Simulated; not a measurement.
# Preparing K4BeP2 (R-3m) as a host crystal, part 2 of 3

Before any defect goes in: K4BeP2 (R-3m) at rest, and how it screens a charge.

Plane-wave PAW DFT, PBEsol; relaxation of the host's cell and atoms; PAW set soft_1 (the session's first sound run).

So far. Step 3 (Dielectric tensors of the host): The principal values of the electronic dielectric tensor are 4.12, 4.12 and 5.00. The principal values of the static dielectric tensor are 7.22, 7.22 and 11.02. The relaxed cell has a = 5.509, c = 24.994 Å (conventional setting).

**4. Primitive cell on a dense mesh**

A dense mesh gives the host's converged energy, against which the supercell's sampling is tested.

This step: plane-wave PAW DFT, PBEsol; single point of the host's primitive cell on a dense mesh; PAW set soft_1.

Input file dense/input.yaml:

```yaml
crystal:
  lattice:
    - [2.7544232397, 1.5902670155, 8.3314558504]
    - [-2.7544232397, 1.5902670155, 8.3314558504]
    - [0.0, -3.1805339813, 8.3314558599]
  atoms:
    - { symbol: K, position: [0.6228649829, 0.6228649829, 0.6228649829] }
    - { symbol: K, position: [0.3771350171, 0.3771350171, 0.3771350171] }
    - { symbol: K, position: [0.7913547685, 0.7913547685, 0.7913547685] }
    - { symbol: K, position: [0.2086452315, 0.2086452315, 0.2086452315] }
    - { symbol: Be, position: [1.0, 0.0, 0.0] }
    - { symbol: P, position: [0.9204497026, 0.9204497026, 0.9204497026] }
    - { symbol: P, position: [0.0795502974, 0.0795502974, 0.0795502974] }
basis:
  ecutwfc: 420
  xc_grid: 2
hamiltonian:
  xc: pbesol
  pseudopotentials: { kind: paw, paw: { folder: soft_1 }, xc_functional: pbe }
kpoints:
  mp_grid: { grid: [6, 6, 6] }
scf:
  occupations: { method: fermi_dirac, width: 0.01 }
  max_iter: 80
```

Command:

```bash
$ dft run input.yaml --threads 4 --pin off --max-ram 15073MiB --backend cpu --events-out ev --progress --plain --runs-dir out
```

Numbers of over 12 decimals in the logs are rounded to 6 here.

The program printed:

```text
[...]
Crystal: 7 atoms, lattice volume = 218.964 Å³
Basis set: ecut = 420 eV, 4275 PW (Γ), FFT grids on a1−a3, a2−a3, a3, exchange–correlation on 80×80×120 points (8 copies of the dense FFT grid, shifted against one another)
Bands: 31, of which v1, the nominal top of the filled ones, is band 24 counted from 1 (23 counted from 0)
Symmetry: 12 space group operations
[...]
k-points: 32 of 216
[...]
SCF iter   1: F=—  HF=-7637.697830 eV  |F-HF|=—  |Δ(HF+E_count)|=         —  Δρ=2.10e-2  dr2=2.25e0  ethr=3.10e-3  ⟨swp⟩=10.2  Hψ=5584  notcnv=0
[...]
SCF iter   9: F=-7637.103558 eV  HF=-7637.103558 eV  |F-HF|=1.92e-8  |Δ(HF+E_count)|=   5.32e-7  Δρ=2.99e-6  dr2=2.88e-8  ethr=4.56e-10  ⟨swp⟩=3.0  Hψ=2034  notcnv=0
SCF 1 converged in 9 iterations: F = -7637.103558 eV  dr2 = 2.88e-8
[...]
SCF converged after 9 iterations
Free energy (F): -7637.103558 eV
[...]
Internal energy: -7637.103558 eV  (E = F + TS)
E sigma→0 (E₀):  -7637.103558 eV
Fermi energy:    4.007245 eV
[...]
```

The job ended after 2.5 s (4 threads of Arm Neoverse V2, shared host; peak memory 0.56 GiB).

**5. Self-consistent run**

This step: plane-wave PAW DFT, PBEsol; single point of the defect-free supercell, a test of its k-points; PAW set soft_1.

System of this step: K4BeP2 (R-3m). It takes space group R-3m (No. 166, trigonal). The conventional cell has a = 5.509 Å, b = 5.509 Å, c = 24.994 Å, α = 90.00°, β = 90.00°, γ = 120.00°. Nearest to K lie 3 P at 3.30 Å and 3 Be at 3.36 Å. Nearest to K lie 4 P at 3.23 to 3.37 Å. Nearest to Be lie 2 P at 1.99 Å and 6 K at 3.36 Å. Nearest to P lie 1 Be at 1.99 Å and 7 K at 3.23 to 3.37 Å. Farther neighbours are not listed.

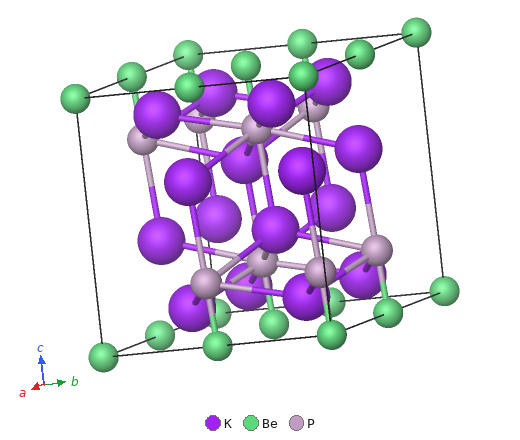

The cell of this step (potassium purple, beryllium green, phosphorus pink). Bonds to atoms that aren't drawn are left out. Some periodic images of atoms are drawn too.

Input file pristine.sampling/input.yaml:

```yaml
crystal:
  lattice:
    - [-5.5088464794, 9.5416019935, -1.9e-08]
    - [-11.0176929588, 0.0, 0.0]
    - [-2.7544232397, 1.5902670155, 8.3314558504]
  atoms:
    - { symbol: K, position: [0.1885675086, 0.1885675086, 0.8685949488] }
    - { symbol: K, position: [0.3114324914, 0.3114324914, 0.1314050512] }
    - { symbol: K, position: [0.1043226158, 0.1043226158, 0.3740643056] }
    - { symbol: K, position: [0.3956773842, 0.3956773842, 0.6259356944] }
    - { symbol: Be, position: [0.0, 0.0, 0.0] }
    - { symbol: P, position: [0.0397751487, 0.0397751487, 0.7613491077] }
    - { symbol: P, position: [0.4602248513, 0.4602248513, 0.2386508923] }
    - { symbol: K, position: [0.1885675086, 0.6885675086, 0.8685949488] }
    - { symbol: K, position: [0.3114324914, 0.8114324914, 0.1314050512] }
    - { symbol: K, position: [0.1043226158, 0.6043226158, 0.3740643056] }
    - { symbol: K, position: [0.3956773842, 0.8956773842, 0.6259356944] }
    - { symbol: Be, position: [0.0, 0.5, 0.0] }
    - { symbol: P, position: [0.0397751487, 0.5397751487, 0.7613491077] }
    - { symbol: P, position: [0.4602248513, 0.9602248513, 0.2386508923] }
    - { symbol: K, position: [0.6885675086, 0.1885675086, 0.8685949488] }
    - { symbol: K, position: [0.8114324914, 0.3114324914, 0.1314050512] }
    - { symbol: K, position: [0.6043226158, 0.1043226158, 0.3740643056] }
    - { symbol: K, position: [0.8956773842, 0.3956773842, 0.6259356944] }
    - { symbol: Be, position: [0.5, 0.0, 0.0] }
    - { symbol: P, position: [0.5397751487, 0.0397751487, 0.7613491077] }
    - { symbol: P, position: [0.9602248513, 0.4602248513, 0.2386508923] }
    - { symbol: K, position: [0.6885675086, 0.6885675086, 0.8685949488] }
    - { symbol: K, position: [0.8114324914, 0.8114324914, 0.1314050512] }
    - { symbol: K, position: [0.6043226158, 0.6043226158, 0.3740643056] }
    - { symbol: K, position: [0.8956773842, 0.8956773842, 0.6259356944] }
    - { symbol: Be, position: [0.5, 0.5, 0.0] }
    - { symbol: P, position: [0.5397751487, 0.5397751487, 0.7613491077] }
    - { symbol: P, position: [0.9602248513, 0.9602248513, 0.2386508923] }
basis:
  ecutwfc: 420
  xc_grid: 2
hamiltonian:
  xc: pbesol
  pseudopotentials: { kind: paw, paw: { folder: soft_1 }, xc_functional: pbe }
kpoints:
  mp_grid: { grid: [1, 1, 1] }
scf:
  occupations: { method: fermi_dirac, width: 0.01 }
  max_iter: 80
```

The program printed:

```text
[...]
Crystal: 28 atoms, lattice volume = 875.856 Å³
Basis set: ecut = 420 eV, 17129 PW (Γ), exchange–correlation on 150×150×120 points (8 copies of the dense FFT grid, shifted against one another)
Bands: 124, of which v1, the nominal top of the filled ones, is band 96 counted from 1 (95 counted from 0)
Symmetry: 16 space group operations
[...]
k-points: 1
[...]
SCF iter   1: F=—  HF=-30550.024538 eV  |F-HF|=—  |Δ(HF+E_count)|=         —  Δρ=2.17e-2  dr2=1.02e1  ethr=3.10e-3  ⟨swp⟩=13.0  Hψ=794  notcnv=0  defer=3
[...]
SCF iter   9: F=-30547.340003 eV  HF=-30547.340002 eV  |F-HF|=2.32e-7  |Δ(HF+E_count)|=   3.42e-6  Δρ=4.18e-6  dr2=1.99e-7  ethr=4.56e-10  ⟨swp⟩=4.0  Hψ=236  notcnv=0
SCF 1 converged in 9 iterations: F = -30547.340003 eV  dr2 = 1.99e-7
[...]
SCF converged after 9 iterations
Free energy (F): -30547.340003 eV
[...]
Internal energy: -30547.340003 eV  (E = F + TS)
E sigma→0 (E₀):  -30547.340003 eV
Fermi energy:    4.062147 eV
[...]
```

Wall time 1.9 s (4 threads); peak memory 0.71 GiB.

Numbers from this step:

- energy over dense mesh: 0.03837 eV/atom

**6. Defect free supercell relaxed from its symmetric sites**

This cell, the one that will hold the defects, is built from the relaxed host. Its coarser k-points can move the atoms a little, so it is relaxed from the symmetric sites, as the reference for the test of stability.

This step: plane-wave PAW DFT, PBEsol; relaxation of the defect-free supercell from its symmetric sites; PAW set soft_1.

pristine.symmetric/input.yaml, as its differences from pristine.sampling/input.yaml of step 5:

```diff
@@ -45 +45,12 @@
   max_iter: 80
+output:
+  forces: true
+relax:
+  f_tol: 0.01
+  max_steps: 60
+  escape_saddle: false
+checkpoint:
+  write: "../pristine.symmetric.run"
+  compress: false
+  write_wavefunctions: false
+  write_every: 100000
```

The program printed:

```text
[...]
Crystal: 28 atoms, lattice volume = 875.856 Å³
Basis set: ecut = 420 eV, 17129 PW (Γ), exchange–correlation on 150×150×120 points (8 copies of the dense FFT grid, shifted against one another)
Bands: 124, of which v1, the nominal top of the filled ones, is band 96 counted from 1 (95 counted from 0)
Symmetry: 16 space group operations
[...]
k-points: 1
[...]
SCF iter   1: F=—  HF=-30550.024540 eV  |F-HF|=—  |Δ(HF+E_count)|=         —  Δρ=2.17e-2  dr2=1.02e1  ethr=3.10e-3  ⟨swp⟩=13.0  Hψ=794  notcnv=0  defer=3
[...]
SCF iter   9: F=-30547.340003 eV  HF=-30547.340002 eV  |F-HF|=2.19e-7  |Δ(HF+E_count)|=   3.70e-6  Δρ=4.04e-6  dr2=1.79e-7  ethr=1.30e-9  ⟨swp⟩=5.0  Hψ=356  notcnv=0
SCF 1 converged in 9 iterations: F = -30547.340003 eV  dr2 = 1.79e-7
[...]
relax step   1: F+E_penalty+E_count = -30547.34000251 eV  Δ(F+E_penalty+E_count) = +0.000e0 eV  max|allowed force component| = 1.583e-1 eV/Å  Δτ_max = 0.0000 Å  (9 SCF iters, dr2 threshold 2.50e-6 eV, accepted)
[...]
relax step   2: F+E_penalty+E_count = -30547.40798441 eV  Δ(F+E_penalty+E_count) = -6.798e-2 eV  max|allowed force component| = 9.780e-2 eV/Å  Δτ_max = 0.0588 Å  (6 SCF iters, dr2 threshold 1.57e-6 eV, accepted)
relax step   3: F+E_penalty+E_count = -30547.45256953 eV  Δ(F+E_penalty+E_count) = -4.459e-2 eV  max|allowed force component| = 3.375e-2 eV/Å  Δτ_max = 0.1221 Å  (7 SCF iters, dr2 threshold 5.98e-7 eV, accepted)
relax step   4: F+E_penalty+E_count = -30547.45617061 eV  Δ(F+E_penalty+E_count) = -3.601e-3 eV  max|allowed force component| = 1.534e-2 eV/Å  Δτ_max = 0.0240 Å  (6 SCF iters, dr2 threshold 1.36e-7 eV, accepted)
SCF iter   1: F=—  HF=-30547.455895 eV  |F-HF|=—  |Δ(HF+E_count)|=         —  Δρ=1.28e-4  dr2=5.39e-4  ethr=1.77e-6  ⟨swp⟩=4.0  Hψ=240  notcnv=0  defer=24
[...]
SCF iter   5: F=-30547.456454 eV  HF=-30547.456454 eV  |F-HF|=7.53e-8  |Δ(HF+E_count)|=   1.34e-7  Δρ=2.26e-6  dr2=7.80e-8  ethr=5.21e-11  ⟨swp⟩=4.0  Hψ=429  notcnv=0
SCF 5 converged in 5 iterations: F = -30547.456454 eV  dr2 = 7.80e-8
relax step   5: F+E_penalty+E_count = -30547.45645377 eV  Δ(F+E_penalty+E_count) = -2.832e-4 eV  max|allowed force component| = 1.063e-3 eV/Å  Δτ_max = 0.0045 Å  (5 SCF iters, accepted)
SCF converged after 5 iterations
Free energy (F): -30547.456454 eV
[...]
Internal energy: -30547.456454 eV  (E = F + TS)
E sigma→0 (E₀):  -30547.456454 eV
Fermi energy:    4.054836 eV
[...]
--- Forces (eV/Å), atoms counted from 1 ---
  atom   1  K     -0.00106337     0.00061394     0.00016172
  atom   2  K      0.00106337    -0.00061394    -0.00016172
  atom   3  K     -0.00033298     0.00019225    -0.00004994
  atom   4  K      0.00033298    -0.00019225     0.00004994
  atom   5  Be    -0.00000000     0.00000000    -0.00000000
  atom   6  P      0.00001143    -0.00000660     0.00079789
  atom   7  P     -0.00001143     0.00000660    -0.00079789
  atom   8  K     -0.00106337     0.00061394     0.00016172
  atom   9  K      0.00106337    -0.00061394    -0.00016172
  atom  10  K     -0.00033298     0.00019225    -0.00004994
  atom  11  K      0.00033298    -0.00019225     0.00004994
  atom  12  Be    -0.00000000    -0.00000000     0.00000000
  atom  13  P      0.00001143    -0.00000660     0.00079789
  atom  14  P     -0.00001143     0.00000660    -0.00079789
  atom  15  K     -0.00106337     0.00061394     0.00016172
  atom  16  K      0.00106337    -0.00061394    -0.00016172
  atom  17  K     -0.00033298     0.00019225    -0.00004994
  atom  18  K      0.00033298    -0.00019225     0.00004994
  atom  19  Be    -0.00000000    -0.00000000    -0.00000000
  atom  20  P      0.00001143    -0.00000660     0.00079789
  atom  21  P     -0.00001143     0.00000660    -0.00079789
  atom  22  K     -0.00106337     0.00061394     0.00016172
  atom  23  K      0.00106337    -0.00061394    -0.00016172
  atom  24  K     -0.00033298     0.00019225    -0.00004994
  atom  25  K      0.00033298    -0.00019225     0.00004994
  atom  26  Be    -0.00000000     0.00000000     0.00000000
  atom  27  P      0.00001143    -0.00000660     0.00079789
  atom  28  P     -0.00001143     0.00000660    -0.00079789
  max |Σ_I F_I| component: 7.59e-19 eV/Å
--- Relaxed structure (5 steps of the walk, 5 accepted, 0 SCFs on fresh bases) ---
  F+E_penalty+E_count = -30547.45645377 eV   max|allowed force component| = 1.063e-3 eV/Å
  atoms:
    - { symbol: K, position: [0.192724, 0.192724, 0.870094] }
    - { symbol: K, position: [0.307276, 0.307276, 0.129906] }
    - { symbol: K, position: [0.101282, 0.101282, 0.372903] }
    - { symbol: K, position: [0.398718, 0.398718, 0.627097] }
    - { symbol: Be, position: [0, 0, 0] }
    - { symbol: P, position: [0.048218, 0.048218, 0.762298] }
    - { symbol: P, position: [0.451782, 0.451782, 0.237702] }
    - { symbol: K, position: [0.192724, 0.692724, 0.870094] }
    - { symbol: K, position: [0.307276, 0.807276, 0.129906] }
    - { symbol: K, position: [0.101282, 0.601282, 0.372903] }
    - { symbol: K, position: [0.398718, 0.898718, 0.627097] }
    - { symbol: Be, position: [0, 0.5, 0] }
    - { symbol: P, position: [0.048218, 0.548218, 0.762298] }
    - { symbol: P, position: [0.451782, 0.951782, 0.237702] }
    - { symbol: K, position: [0.692724, 0.192724, 0.870094] }
    - { symbol: K, position: [0.807276, 0.307276, 0.129906] }
    - { symbol: K, position: [0.601282, 0.101282, 0.372903] }
    - { symbol: K, position: [0.898718, 0.398718, 0.627097] }
    - { symbol: Be, position: [0.5, 9.325365107880419e-18, 0] }
    - { symbol: P, position: [0.548218, 0.048218, 0.762298] }
    - { symbol: P, position: [0.951782, 0.451782, 0.237702] }
    - { symbol: K, position: [0.692724, 0.692724, 0.870094] }
    - { symbol: K, position: [0.807276, 0.807276, 0.129906] }
    - { symbol: K, position: [0.601282, 0.601282, 0.372903] }
    - { symbol: K, position: [0.898718, 0.898718, 0.627097] }
    - { symbol: Be, position: [0.5, 0.500000, 0] }
    - { symbol: P, position: [0.548218, 0.548218, 0.762298] }
    - { symbol: P, position: [0.951782, 0.951782, 0.237702] }
```

The job ended after 7.4 s (4 threads; peak memory 0.73 GiB; 26 s of CPU time).

Relaxation path:

| step | energy less that of the first step (eV) | largest force component (eV/Å) |
| --- | --- | --- |
| 1 | 0.0000 | 0.1583 |
| 2 | -0.0680 | 0.0978 |
| 3 | -0.1126 | 0.0337 |
| 4 | -0.1162 | 0.0153 |
| 5 | -0.1165 | 0.0011 |

Forces are held to the 16 operations that the run works with; a distortion that breaks them can't arise in this run.

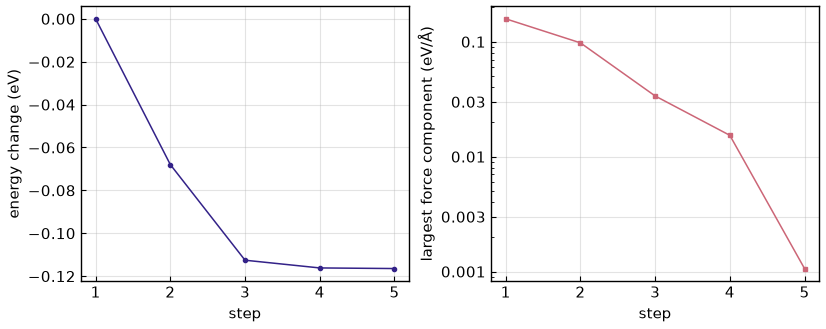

Energy and largest force along the relaxation.

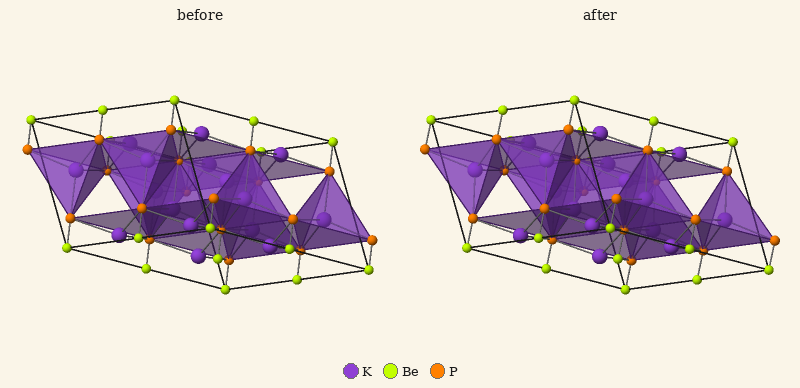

The structure before and after the relaxation, drawn at the same scale.

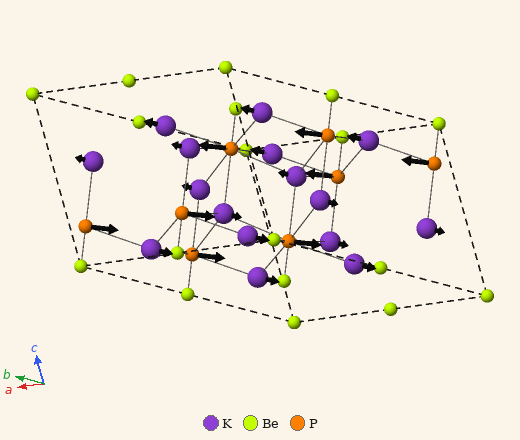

Displacements in the relaxation, exaggerated; the longest in the cell stands for 0.16 Å. Bonds to atoms that aren't drawn are left out. Some periodic images of atoms are drawn too.

The atoms that moved most (Å):

| atom | dx | dy | dz | length |
| --- | --- | --- | --- | --- |
| P27 | -0.142 | 0.082 | 0.008 | 0.164 |
| P20 | -0.142 | 0.082 | 0.008 | 0.164 |
| P7 | 0.142 | -0.082 | -0.008 | 0.164 |
| P13 | -0.142 | 0.082 | 0.008 | 0.164 |
| P6 | -0.142 | 0.082 | 0.008 | 0.164 |
| P21 | 0.142 | -0.082 | -0.008 | 0.164 |
| P28 | 0.142 | -0.082 | -0.008 | 0.164 |
| P14 | 0.142 | -0.082 | -0.008 | 0.164 |

The relaxed structure:

```xyz
28
Lattice="-5.5088 9.5416 0.0000 -11.0177 0.0000 0.0000 -2.7544 1.5903 8.3315" Properties=species:S:1:pos:R:3 pbc="T T T"
K    -5.5817    3.2226    7.2492
K    -5.4360    3.1385    1.0823
K    -2.7010    1.5594    3.1068
K    -8.3167    4.8017    5.2246
Be    0.0000    0.0000    0.0000
P    -2.8966    1.6723    6.3511
P    -8.1211    4.6887    1.9804
K   -11.0905    3.2226    7.2492
K   -10.9449    3.1385    1.0823
K    -8.2098    1.5594    3.1068
K   -13.8256    4.8017    5.2246
Be   -5.5088    0.0000    0.0000
P    -8.4054    1.6723    6.3511
P   -13.6300    4.6887    1.9804
K    -8.3361    7.9934    7.2492
K    -8.1904    7.9093    1.0823
K    -5.4554    6.3302    3.1068
K   -11.0711    9.5725    5.2246
Be   -2.7544    4.7708    0.0000
P    -5.6510    6.4431    6.3511
P   -10.8755    9.4595    1.9804
K   -13.8449    7.9934    7.2492
K   -13.6993    7.9093    1.0823
K   -10.9642    6.3302    3.1068
K   -16.5800    9.5725    5.2246
Be   -8.2633    4.7708    0.0000
P   -11.1598    6.4431    6.3511
P   -16.3844    9.4595    1.9804
```

The relaxation ends 4.2 meV an atom lower, with a largest force component of 0.0011 eV/Å.

(Continued in part 3 of 3.)

[Logs are printed without paths, hosts, clocks, repeated set-up lines and the standing remarks that a program may print on its own settings, such as how far it seeks lower states.]

[Hosts, paths, dates, database ids (printed as entryN), source tags and the programs' standing remarks are cut or masked in the printed files.]

[Runs of the host that timed out are not shown.]

[For some hosts the program warned that the k-mesh of the response run may be too coarse for force constants and the static dielectric constant; such warnings are not always shown.]

[The program warned that the k-mesh of a response run behind this text may be too coarse: force constants, and the static dielectric constant and all else formed from them, are not shown converged.]
